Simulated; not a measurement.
# FeSi: one candidate structure

Aim: relax FeSi from this start, structure reported for this formula (P2_13, No. 198), and see where it ends.

Program: an electronic-structure code. Level of theory: DFT PBE, scalar-relativistic, plane waves, PAW. These are calculated values, not measurements.

### Step 1. The structure to begin with

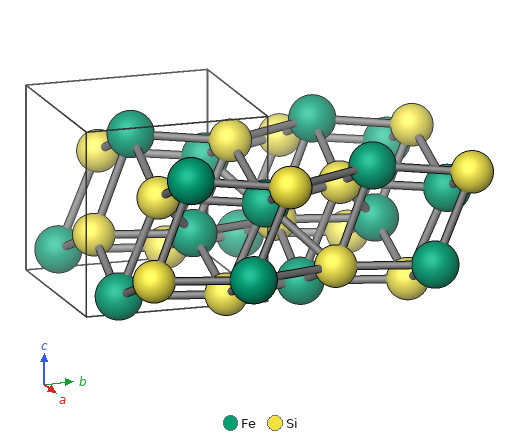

The starting structure, seen slightly off an axis (iron teal, silicon yellow). 2×2×1 cells are drawn.

Structure file:

```
CELL_PARAMETERS angstrom
4.46700 0.00000 0.00000
0.00000 4.46700 0.00000
0.00000 0.00000 4.46700
ATOMIC_POSITIONS crystal
Fe 0.13400 0.13400 0.13400
Fe 0.36600 0.86600 0.63400
Fe 0.63400 0.36600 0.86600
Fe 0.86600 0.63400 0.36600
Si 0.84450 0.84450 0.84450
Si 0.65550 0.15550 0.34450
Si 0.34450 0.65550 0.15550
Si 0.15550 0.34450 0.65550
```

### Step 2. Quick check of gap, pressure and forces

File input.yaml:

```yaml
crystal:
  lattice:
    - [4.467, 0.0, 0.0]
    - [0.0, 4.467, 0.0]
    - [0.0, 0.0, 4.467]
  atoms:
    - { symbol: Fe, position: [0.134, 0.134, 0.134], spin: 4.0 }
    - { symbol: Fe, position: [0.366, 0.866, 0.634], spin: 4.0 }
    - { symbol: Fe, position: [0.634, 0.366, 0.866], spin: 4.0 }
    - { symbol: Fe, position: [0.866, 0.634, 0.366], spin: 4.0 }
    - { symbol: Si, position: [0.8445, 0.8445, 0.8445] }
    - { symbol: Si, position: [0.6555, 0.1555, 0.3445] }
    - { symbol: Si, position: [0.3445, 0.6555, 0.1555] }
    - { symbol: Si, position: [0.1555, 0.3445, 0.6555] }
basis:
  ecutwfc: 420
kpoints:
  mp_grid: { grid: [4, 4, 4] }
hamiltonian:
  xc: pbe
scf:
  occupations: { method: gaussian, width: 0.1 }
  lower_state_search: "off"
output:
  forces: true
  stress: true
  eigenvalues: true
  populations: true
magnetization:
  spin_polarized: true
```

On the command line:

```sh
> dft run input.yaml --threads 1 --pin off --max-ram 2560MiB --backend cpu --events-out ev --progress --plain --runs-dir out
```

The log of the run:

```text
Warning: RAYON_NUM_THREADS=1 ignored (pool sized by the plan → 1); use --threads N
Engine: dft, aarch64-unknown-linux-gnu
Pseudopotentials: kind: paw
Pseudopotential: Fe, paw, valence charge 16, recommended cutoff 420 eV (normal), Fe.paw
Pseudopotential: Si, paw, valence charge 4, recommended cutoff 420 eV (normal), Si.paw
Functional definition: PBE
  parameter kappa = 0.804
  parameter beta = 0.06672455060314922
  exchange = pbe_x(kappa = kappa, mu = beta*pi^2/3)
  correlation = pbe_c(beta = beta)
Crystal: 8 atoms, lattice volume = 89.135 Å³
Basis set: ecut = 420 eV, 1743 PW (Γ), exchange–correlation on 60×60×60 points (8 copies of the dense FFT grid, shifted against one another)
Bands: 58, of which v1, the nominal top of the filled ones, is band 40 counted from 1 (39 counted from 0)
Symmetry: 12 space group operations
Space group: P213 (ITA 198), of the structure as read, at distance tolerance 4.5e-5 Å
Magnetic group: BNS 198.9 (UNI 1511), of the structure as read, at distance tolerance 4.5e-5 Å
k-points: 11 of 64 (time reversal used)
Non-local potential: Fe, projectors of the file, l = 0: 3, l = 1: 2, l = 2: 3, l = 3: 1
Non-local potential: Si, projectors of the file, l = 0: 2, l = 1: 2, l = 2: 2
PAW form: soft (Blöchl's): semilocal exchange-correlation on the pseudo side does not see the compensation charge
PAW one-centre angular grid: Fe, 590 points (default); XC on 64 Gauss nodes
PAW one-centre angular grid: Si, 110 points (default); XC on 64 Gauss nodes
Initial density: superposition of atomic densities (chi_scale 0.1, normalization cell)
Starting moments: Σ|m| = 16 μB on 4 of 8 sites
Initial wavefunctions: pseudopotential atomic-orbital guess
Functional: x = pbe(κ = 0.804, μ = 0.2195149727645171), c = pbe(β = 0.06672455060314922)
iter 1 solved again at ethr=2.72e-3 eV; its pass at ethr=3.10e-3 eV (dr2=2.18e0 eV) is discarded
SCF iter   1: F=—  HF=-20465.632025 eV  |F-HF|=—  |Δ(HF+E_count)|=         —  Δρ=1.34e-1 (↑1.34e-1 ↓1.33e-1)  dr2=2.16e0  dr2_m=1.42e1  M=7.140 μB ∫|m|=9.224 μB  β_m=0.30  ethr=2.72e-3  ⟨swp⟩=1.3  Hψ=6682  notcnv=0
Mixer restart at iter 1: flushing history
preconditioner: auto → Kerker (q_TF=auto, 2.680 Å⁻¹)  [metal: Δε(μ)=0.040 eV  Ē_g=9.080 eV  σ=0.100 eV  W_gap=0.22  n_scr=26 (ndim 8)  ℏωp=27.2 eV  f_vac=0.000  D(μ)=7.06/eV (n_scr^D=80)]
spin=Collinear: Kerker preconditioning applied to the charge; magnetization (m = ρ↑ − ρ↓) channel mixes plain (no charge-response kernel on spin).
spin-set hold released at iteration 1 (the charge has settled, or the pull on large starting moments outlasts its swing): the magnetisation degrees of freedom join the quasi-Newton model from the next iteration; the mixer history was flushed
SCF iter   2: F=—  HF=-20466.800101 eV  |F-HF|=—  |Δ(HF+E_count)|=    1.17e0  Δρ=1.11e-1 (↑1.11e-1 ↓1.01e-1)  dr2=1.38e0  dr2_m=8.95e0  M=6.673 μB ∫|m|=8.667 μB  β_m=0.58  ethr=2.70e-3  ⟨swp⟩=2.0  Hψ=1643  notcnv=0
SCF iter   3: F=—  HF=-20469.272764 eV  |F-HF|=—  |Δ(HF+E_count)|=    2.47e0  Δρ=6.13e-2 (↑9.58e-3 ↓6.13e-2)  dr2=2.70e0  dr2_m=8.63e-1  M=4.296 μB ∫|m|=5.910 μB  β_m=0.49  ethr=1.72e-3  ⟨swp⟩=2.7  Hψ=2520  notcnv=0  defer=55
SCF iter   4: F=—  HF=-20469.055369 eV  |F-HF|=—  |Δ(HF+E_count)|=   2.17e-1  Δρ=1.68e-2 (↑1.68e-2 ↓1.58e-2)  dr2=3.88e-2  dr2_m=1.86e-1  M=3.848 μB ∫|m|=5.208 μB  β_m=0.74  ethr=1.72e-3  ⟨swp⟩=2.7  Hψ=1947  notcnv=0  defer=163
SCF iter   5: F=—  HF=-20469.117329 eV  |F-HF|=—  |Δ(HF+E_count)|=   6.20e-2  Δρ=8.33e-3 (↑5.22e-3 ↓8.33e-3)  dr2=1.80e-2  dr2_m=3.04e-2  M=3.388 μB ∫|m|=4.395 μB  β_m=0.87  ethr=4.85e-5  ⟨swp⟩=2.0  Hψ=2113  notcnv=0  defer=168
SCF iter   6: F=—  HF=-20469.144761 eV  |F-HF|=—  |Δ(HF+E_count)|=   2.74e-2  Δρ=5.86e-3 (↑5.86e-3 ↓2.14e-3)  dr2=1.57e-2  dr2_m=1.21e-2  M=2.979 μB ∫|m|=3.750 μB  β_m=0.94  ethr=2.26e-5  ⟨swp⟩=2.0  Hψ=1924  notcnv=0  defer=168
SCF iter   7: F=—  HF=-20469.156610 eV  |F-HF|=—  |Δ(HF+E_count)|=   1.18e-2  Δρ=3.57e-3 (↑3.27e-3 ↓3.57e-3)  dr2=1.62e-3  dr2_m=8.49e-3  M=2.389 μB ∫|m|=3.028 μB  β_m=0.38  ethr=1.96e-5  ⟨swp⟩=2.3  Hψ=2006  notcnv=0  defer=168
SCF iter   8: F=—  HF=-20469.169520 eV  |F-HF|=—  |Δ(HF+E_count)|=   1.29e-2  Δρ=4.95e-3 (↑4.95e-3 ↓4.32e-3)  dr2=1.81e-3  dr2_m=1.66e-2  M=1.763 μB ∫|m|=2.296 μB  β_m=0.12  ethr=2.03e-6  ⟨swp⟩=2.7  Hψ=2190  notcnv=0  defer=168
[... 23 lines left out ...]
SCF iter  32: F=—  HF=-20469.139526 eV  |F-HF|=—  |Δ(HF+E_count)|=   6.75e-3  Δρ=4.54e-3 (↑4.54e-3 ↓4.37e-3)  dr2=7.16e-4  dr2_m=1.56e-2  M=3.085 μB ∫|m|=3.877 μB  ethr=4.28e-7  ⟨swp⟩=6.5  Hψ=6537  notcnv=0
Mixer restart at iter 32: flushing history
iteration 32: the SCF's residuals had fallen too slowly under its mixing. It goes on by minimising its free energy, and can end on another state than longer mixing would; under `scf.algorithm: density_mixing` no SCF does so, but by `scf.convergence.dm_fallback`
SCF iter  33: F=—  HF=-20469.221656 eV  |F-HF|=—  |Δ(HF+E_count)|=   8.21e-2  Δρ=5.12e-3 (↑3.14e-3 ↓5.12e-3)  dr2=3.16e-3  dr2_m=1.35e-2  M=0.339 μB ∫|m|=0.574 μB  ethr=4.28e-7  ⟨swp⟩=6.3  Hψ=9956  notcnv=0
SCF iter  34: F=—  HF=-20469.231504 eV  |F-HF|=—  |Δ(HF+E_count)|=   9.85e-3  Δρ=2.37e-3 (↑1.14e-3 ↓2.37e-3)  dr2=7.15e-3  dr2_m=5.11e-4  M=-0.042 μB ∫|m|=0.075 μB  ethr=4.28e-7  ⟨swp⟩=5.0  Hψ=6674  notcnv=0
SCF iter  35: F=—  HF=-20469.230444 eV  |F-HF|=—  |Δ(HF+E_count)|=   1.06e-3  Δρ=5.20e-4 (↑4.72e-4 ↓5.20e-4)  dr2=7.97e-5  dr2_m=1.74e-4  M=-0.030 μB ∫|m|=0.053 μB  ethr=4.28e-7  ⟨swp⟩=4.1  Hψ=6483  notcnv=0
SCF iter  36: F=—  HF=-20469.230495 eV  |F-HF|=—  |Δ(HF+E_count)|=   5.16e-5  Δρ=1.22e-4 (↑1.05e-4 ↓1.22e-4)  dr2=4.89e-7  dr2_m=1.03e-5  M=-0.010 μB ∫|m|=0.017 μB  ethr=9.96e-8  ⟨swp⟩=3.1  Hψ=4304  notcnv=0
SCF iter  37: F=—  HF=-20469.230505 eV  |F-HF|=—  |Δ(HF+E_count)|=   9.77e-6  Δρ=1.03e-5 (↑6.17e-6 ↓1.03e-5)  dr2=4.50e-8  dr2_m=3.85e-8  M=-0.000 μB ∫|m|=0.001 μB  ethr=1.25e-10  ⟨swp⟩=3.6  Hψ=5036  notcnv=0
SCF iter  38: F=—  HF=-20469.230505 eV  |F-HF|=—  |Δ(HF+E_count)|=   1.36e-8  Δρ=1.01e-6 (↑1.01e-6 ↓3.21e-7)  dr2=5.55e-10  dr2_m=2.07e-10  M=-0.000 μB ∫|m|=0.000 μB  ethr=5.63e-11  ⟨swp⟩=2.0  Hψ=3528  notcnv=0
SCF iter  39: F=-20469.230505 eV  HF=-20469.230505 eV  |F-HF|=2.55e-11  |Δ(HF+E_count)|=  1.60e-10  Δρ=2.56e-7 (↑6.30e-8 ↓2.56e-7)  dr2=2.90e-11  dr2_m=1.60e-11  M=-0.000 μB ∫|m|=0.000 μB  ethr=1.00e-12  ⟨swp⟩=1.0  Hψ=3372  notcnv=0
SCF iter  40: F=-20469.230505 eV  HF=-20469.230505 eV  |F-HF|=2.55e-11  |Δ(HF+E_count)|=    0.00e0  Δρ=2.57e-7 (↑6.30e-8 ↓2.57e-7)  dr2=2.90e-11  dr2_m=1.60e-11  M=-0.000 μB ∫|m|=0.000 μB  ethr=1.00e-12  ⟨swp⟩=1.0  Hψ=3416  notcnv=0
WARN: the starting moments were not kept: the SCF closed with an absolute magnetisation of 1.6e-5 μB, where they sum to 16 μB in size (4 sites). That is at most 0.1 of that sum. Measured as dr2_m measures the in/out step, that magnetisation stands 7.9e-11 eV from none, at or under the dr2_threshold of 1.0e-7 eV: it is no larger than a step whose dr2_m would equal this threshold. The system may hold no moment; this SCF shows only that its start led to no more than that. To try another start: raise the starting moments (crystal.atoms[].spin, magnetization.per_species, magnetization.initial_magnetization, or on a non-collinear deck that types none of these the spinor_matrix: blocks that start its atoms; where the total moment is fixed, keep their sum and leave initial_magnetization as it is; typed ones take the place of any that the run laid by itself, positive ones on a crystal's lanthanoids without a Hubbard term where scf.initial_density.shell_occupations: [] is typed) or, if the notice of its spin-set hold's release reads "site moments contracting" or "site moments show no strong build", lengthen the hold (scf.mixing.spin_hold: { on: { confirm: 4 } }). Each may lead to a state that holds a moment. A second SCF, from the converged charge density, with the starting moments and any scf.initial_density.shell_occupations laid on it anew, would have followed, and was not run: the deck does not ask for one (magnetization.retry_lost_moments is false, the default). To let it run, set magnetization.retry_lost_moments: true and run the deck again, where that key's refused combinations let it; where memory then withholds it, that run's warning says so.
SCF 1 converged in 40 iterations: F = -20469.230505 eV  dr2 = 2.90e-11
SCF converged after 40 iterations
Magnetization: -0.0000 μB (40.0000 up, 40.0000 down)
Absolute magnetization: 0.0000 μB (∫|ρ↑−ρ↓|, with the PAW one-centre terms)
Spin contamination: 0.0000 ħ² per cell (⟨S²⟩ above its minimum at these occupations)
Per-site moments (μB) at R_I (Å): [(-3.104027905300965e-6, 0.9239513423952261), (-3.1040279055545975e-6, 0.9239513423952261), (-3.1040279054237216e-6, 0.9239513423952261), (-3.1040279056369164e-6, 0.9239513423952261), (3.039228014621247e-7, 0.9239513423952261), (3.0392280159002937e-7, 0.9239513423952261), (3.03922801550447e-7, 0.9239513423952261), (3.0392280151865117e-7, 0.9239513423952261)]
Free energy (F): -20469.230505 eV
Harris-Foulkes:  -20469.230505 eV  (|F-HF|=2.55e-11)
Internal energy: -20469.210923 eV  (E = F + TS)
E sigma→0 (E₀):  -20469.220714 eV
Entropy (-TS):   -0.019582 eV (-2.448 meV/atom)
Fermi energy:    16.511774 eV
--- Per-component energies (eV) ---
  E_band       = -816.657852
  E_kinetic    = 1607.960083
  E_local      = -10568.355644  (includes V_loc(G=0)·N_el)
  E_nonlocal   = 952.850198
  E_hartree    = 4599.602687
  E_xc         = -708.261681
  E_vxc        = -815.948949  (∫ρ·V_xc dr)
  E_paw        = -7507.516985  (= ΣΔE_a)
  E_vpaw       = -1192.373008  (= ΣTr[D̂ρ^β])
  E_aug_tail   = 0.003417  (compensation charges beyond the density's cutoff)
  E_ewald      = -8845.492998
  E_smearing   = -0.019582  (= −TS)
  E_closure    = -0.000000  (closes the sum)
  Σ components = -20469.230505   (vs F -20469.230505, Δ=0.00e0)
--- Forces (eV/Å), atoms counted from 1 ---
  atom   1  Fe     0.12903288     0.12903288     0.12903288
  atom   2  Fe    -0.12903288    -0.12903288     0.12903288
  atom   3  Fe     0.12903288    -0.12903288    -0.12903288
  atom   4  Fe    -0.12903288     0.12903288    -0.12903288
  atom   5  Si    -0.30141012    -0.30141012    -0.30141012
  atom   6  Si     0.30141012     0.30141012    -0.30141012
  atom   7  Si    -0.30141012     0.30141012     0.30141012
  atom   8  Si     0.30141012    -0.30141012     0.30141012
  max |Σ_I F_I| component: 1.67e-16 eV/Å
--- Stress (GPa, compression-positive) ---
       -2.614222       0.000000      -0.000000
        0.000000      -2.614222       0.000000
       -0.000000       0.000000      -2.614222
  P = ⅓ Tr σ = -2.6142 GPa (-26.142 kbar)
--- Band table (eV; the first three rows and the last of 22) ---
  k-point 0 ↑: bands = ["-70.2267", "-70.2084", "-70.2084", "-70.2084", "-36.5477", "-36.5477", "-36.5477", "-36.4882", "-36.2494", "-36.2494", "-36.2494", "-36.1943", "-36.1943", "-36.1744", "-36.1744", "-36.1744", "3.2241", "8.5582", "8.5582", "8.5582", "11.4112", "11.4112", "11.4112", "12.9460", "12.9460", "12.9460", "13.4482", "13.6742", "13.6742", "14.0296", "14.0296", "14.0296", "14.5619", "14.5619", "14.5619", "16.1668", "16.1668", "16.1668", "16.4117", "16.4117", "17.0686", "17.0686", "17.0686", "19.3796", "19.3796", "19.3796", "20.0038", "20.0038", "20.6329", "20.6329", "20.6329", "22.0602", "23.1788", "23.1788", "23.1788", "24.8934", "24.8934", "24.8934"]
  k-point 1 ↑: bands = ["-70.2247", "-70.2132", "-70.2078", "-70.2063", "-36.5558", "-36.5503", "-36.5313", "-36.4946", "-36.2639", "-36.2566", "-36.2262", "-36.1931", "-36.1869", "-36.1808", "-36.1802", "-36.1720", "3.6819", "6.8574", "8.8291", "9.5860", "10.6680", "11.6274", "11.8064", "12.2466", "12.5841", "13.1730", "13.7472", "13.8486", "13.9959", "14.0357", "14.1109", "14.1881", "14.4339", "14.5160", "14.8794", "15.6917", "15.9951", "16.2832", "16.3965", "16.4373", "16.7213", "16.9025", "17.7746", "18.6902", "18.7393", "19.0999", "19.4773", "20.5130", "21.0452", "21.0814", "21.5294", "22.4339", "22.8235", "23.2605", "23.4837", "23.7263", "24.6769", "25.6858"]
  k-point 2 ↑: bands = ["-70.2194", "-70.2194", "-70.2066", "-70.2066", "-36.5551", "-36.5551", "-36.5112", "-36.5112", "-36.2656", "-36.2656", "-36.2020", "-36.2020", "-36.1860", "-36.1860", "-36.1763", "-36.1763", "4.9855", "4.9855", "9.5356", "9.5356", "10.9735", "10.9735", "11.8028", "11.8028", "13.1891", "13.1891", "13.7075", "13.7075", "14.0023", "14.0023", "14.1111", "14.1111", "14.5932", "14.5932", "15.1907", "15.1907", "16.0679", "16.0679", "16.4198", "16.4198", "16.6240", "16.6240", "18.1120", "18.1120", "18.6045", "18.6045", "21.3184", "21.3184", "21.4358", "21.4358", "21.8156", "21.8156", "22.3764", "22.3764", "23.2066", "23.2066", "25.7075", "25.7075"]
  k-point 10 ↓: bands = ["-70.2130", "-70.2130", "-70.2130", "-70.2130", "-36.5343", "-36.5343", "-36.5343", "-36.5343", "-36.2437", "-36.2437", "-36.2437", "-36.2437", "-36.1705", "-36.1705", "-36.1705", "-36.1705", "7.3273", "7.3273", "7.3273", "7.3273", "9.9837", "9.9837", "9.9837", "9.9837", "13.7712", "13.7712", "13.7712", "13.7712", "13.9493", "13.9493", "13.9493", "13.9493", "15.7238", "15.7238", "15.7238", "15.7238", "15.7505", "15.7505", "15.7505", "15.7505", "16.9212", "16.9212", "16.9212", "16.9212", "21.9433", "21.9433", "21.9433", "21.9433", "22.4804", "22.4804", "22.4804", "22.4804", "24.5042", "24.5042", "24.5042", "24.5042", "26.3042", "26.3042"]
--- Löwdin populations: 8 sites ---
  site symbol       q [e]    m [muB]
     0     Fe     15.7393    -0.0000
     1     Fe     15.7393    -0.0000
     2     Fe     15.7393    -0.0000
     3     Fe     15.7393    -0.0000
     4     Si      4.0052     0.0000
     5     Si      4.0052     0.0000
     6     Si      4.0052     0.0000
     7     Si      4.0052     0.0000
  spilling = 0.012777 (of n_electrons = 80.000000)
```

It took 86 s on 1 thread of Arm Neoverse V2, shared host; peak memory 0.53 GiB.

By site:

```
atom  Löwdin electrons
 Fe1             15.74
 Fe2             15.74
 Fe3             15.74
 Fe4             15.74
 Si5              4.01
 Si6              4.01
 Si7              4.01
 Si8              4.01
```

The Löwdin counts miss 1.02 of the 80 electrons, which the atomic orbitals do not span, so they are no charges.

Read-out: pressure -2.6 GPa, largest force 0.52 eV/Å, gap on this mesh 0.15 eV. By this gap the next run takes a mesh of 8×8×8 and a smearing of 0.01 eV.

(Part 1 of 2 ends here.)
